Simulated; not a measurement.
# Where H_S puts its levels in the gap of CdS (F-43m), part 2 of 2

Wanted: the transition levels of a hydrogen on a lattice site in CdS (F-43m), from a cell of 54 host atoms with 1 S taken out and 1 H put in.

Place-levels on r2SCAN runs: charge-transition levels and formation energies with image-charge correction and potential alignment at the atomic sites; PAW set soft_1.

So far. Step 3 (Placing the levels, r2SCAN): Under r2SCAN the gap is 1.54 eV, (+2/+1) 0.00 (with band filling), (+1/0) 1.55 (outside the gap) (with band filling), (0/−1) 2.07 (outside the gap) (with band filling) eV.

## Step 3: Placing the levels, r2SCAN (continued)

Limit set by the element alone; other compounds of these elements are not counted. Chemical potentials from the elements' reference states: S 0.00 eV, Cd -1.61 eV, H 0.00 eV. Formation energy by charge state (S-rich; gap 1.54 eV):

```csv
charge,at valence top (eV),at conduction bottom (eV),correction included (eV)
+2,1.69,4.77,-0.24
+1,1.69,3.23,0.03
0,3.24,3.24,-0.64
−1,5.32,3.78,-0.73
```

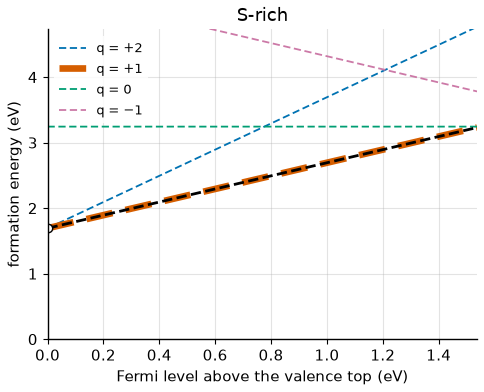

Formation energy against Fermi level; the thick line follows the lowest charge state and circles mark the transition levels.

Charge transition levels, in eV, zero at the valence-band top of the host:

```csv
,conduction bottom,valence top
H_S,1.54,0.00
```

```csv
,level,energy (eV)
H_S,(+2/+1),0.00
H_S,(+1/0),1.55
```

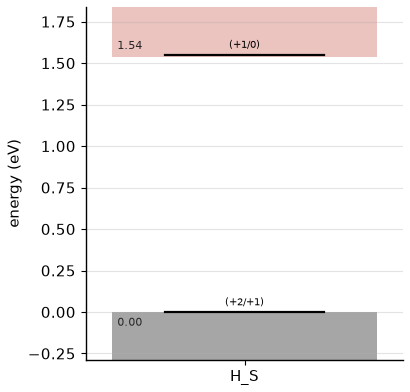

Charge transition levels. Shaded: valence and conduction bands.

## Step 4: place-levels, PBEsol

PBEsol on the same structure is run to see how far the result rests on the functional, though not on the errors that semilocal functionals share.

The input, qm1.pbesol/input.yaml:

```yaml
crystal:
  checkpoint: "../qm1.relax.run"
  host: checkpoint
total_charge: -1
basis:
  ecutwfc: 420
  xc_grid: 2
hamiltonian:
  xc: pbesol
  pseudopotentials: { kind: paw, paw: { folder: soft_1 }, xc_functional: pbe }
kpoints:
  mp_grid: { grid: [2, 2, 2], shift: [0.5, 0.5, 0.5] }
scf:
  occupations: { method: fermi_dirac, width: 0.01 }
  max_iter: 100
output:
  forces: true
  eigenvalues: true
  charged_corrections:
    epsilon: 6.49
    static_epsilon: 10.34
    defect_position: [0.25, 0.583333, 0.583333]
checkpoint:
  write: "../qm1.pbesol.run"
  compress: false
  write_wavefunctions: false
  write_every: 100000
```

The job ended after 2.3 s (1 × NVIDIA GB200 with 32 threads of Arm Neoverse V2, shared host; peak memory 1.4 GiB; 8 s of CPU time).

The input, levels.pbesol.yaml:

```yaml
host:
  run: host.pbesol.run
states: [qm1.pbesol.run, q0_M1.pbesol.run, qp1.pbesol.run, qp2_M1.pbesol.run, qm1_M2.pbesol.run]
geometry_from:
  qm1.pbesol.run: qm1.relax.run
  q0_M1.pbesol.run: q0_M1.relax.run
  qp1.pbesol.run: qp1.relax.run
  qp2_M1.pbesol.run: qp2_M1.relax_smeared.run
  qm1_M2.pbesol.run: qm1_M2.relax.run
  host.pbesol.run: host.relax.run
chemical_potentials:
  S:
    energy: -884.879195
    dataset: "<sha256 of the dataset>"
  H:
    energy: -15.609228
    dataset: "<sha256 of the dataset>"
```

The run is started by

```console
dft place-levels levels.pbesol.yaml -- --threads 32 --pin off --max-ram 56524MiB --backend cuda --max-vram 78GiB
```

What it wrote:

```text
[...]
formation energy of charge +2: +1.624 eV with the Fermi level at the valence edge
formation energy of charge +1: +1.624 eV with the Fermi level at the valence edge
formation energy of charge 0: +2.590 eV with the Fermi level at the valence edge
formation energy of charge -1: +3.559 eV with the Fermi level at the valence edge
  edges by pbesol, gap 0.953 eV; the host is sampled to repeats of 24.94 Å
[... the lines on each state left out ...]
```

It took 0.24 s on 32 threads.

Under PBEsol the gap is 0.95 eV, (+2/+1) 0.00 (with band filling), (+1/0) 0.97 (outside the gap) (with band filling), (0/−1) 0.97 (outside the gap) (with band filling) eV; the stage before (r2SCAN) gave a gap of 1.54 eV and levels within 1.11 eV of these.

## Step 5: The ladder

Levels between neighbouring charges, in eV above each run's own valence top:

```csv
,gap (eV),(+2/+1),(+1/0),(0/−1),GPU time a state at this stage (restarts are quicker than cold starts)
"r2SCAN, 2×2×2 shifted mesh",1.54,0.00,1.55,2.07,9.7 s
"PBEsol on r2SCAN structures, 2×2×2 shifted mesh",0.95,0.00,0.97,0.97,3.3 s
```

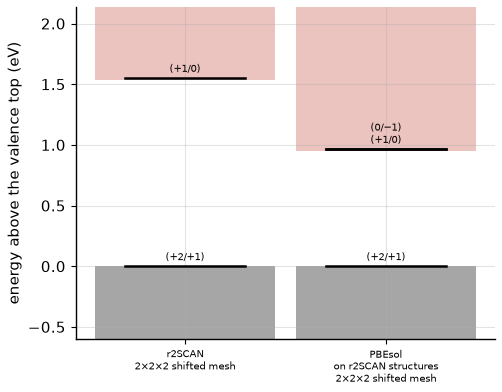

Levels between stable charges at each rung, each against its own band edges (shaded).

## Step 6: What came out

| Quantity | Value |
| --- | --- |
| gap of the host | 1.54 eV (r2SCAN) |
| level (plus 2/plus 1) | 0.00 eV above the valence top (-0.45 eV above the valence top without the band-filling term) |
| level (plus 1/0) | 1.55 eV above the valence top, past the conduction bottom (2.19 eV above the valence top without the band-filling term) |
| level (0/minus 1) | 2.07 eV above the valence top, past the conduction bottom (2.42 eV above the valence top without the band-filling term) |
| lowest of the charges placed, just above the valence top (0.02 eV) | +1 |
| lowest of the charges placed, just below the conduction bottom (0.02 eV) | +1 |
| lowest formation energy at mid-gap of the charges run, Cd-rich | 0.85 eV |
| lowest formation energy at mid-gap of the charges run, S-rich | 2.46 eV |

In words: Of the charges placed (−1, 0, +1 and +2), +1 is the lowest from 0.02 eV above the valence top to 0.02 eV below the conduction bottom, a gap of 1.54 eV. States placed: +2 at 1 μB; +1 at 0 μB; 0 at 1 μB; −1 at 2 μB and 0 μB. Other spin states or structures, where not listed, weren't placed. The program finds carriers beyond a band edge of the host and adds a band-filling term at charge −1 (-0.99 eV), 0 (-0.64 eV) and +2 (-0.45 eV); steps to such a charge show no bound level, and a defect level inside a band would be read the same way. At charge −1 the atom put in ends up to 1.0 Å from its starting place, so the name tells the start alone and the levels can join different sites. H is taken at its element; compounds, which aren't counted here, bound the chemical potentials and would shift these formation energies. The program doubts the alignment of potentials for at least one state, a sign that the cell is small. Keep in mind: r2SCAN makes the gap too small and tends to spread out bound carriers; spin–orbit coupling, which can matter with heavy atoms, is left out; force components of up to 0.26 eV/Å remain in a run at the final settings.

[Logs are printed without paths, hosts, clocks, repeated set-up lines and the standing remarks that a program may print on its own settings, such as how far it seeks lower states.]

[Hosts, paths, dates, database ids (printed as entryN), source tags and the programs' standing remarks are cut or masked in the printed files.]

[Where a table of states has a column of steps, it counts the stored structures, which are thinned; the runs took as many ionic steps or more.]

[A defect's name tells the site on which it was built; relaxed atoms can leave that site.]

[For some hosts the program warned that the k-mesh of the response run may be too coarse for force constants and the static dielectric constant; such warnings are not shown here.]
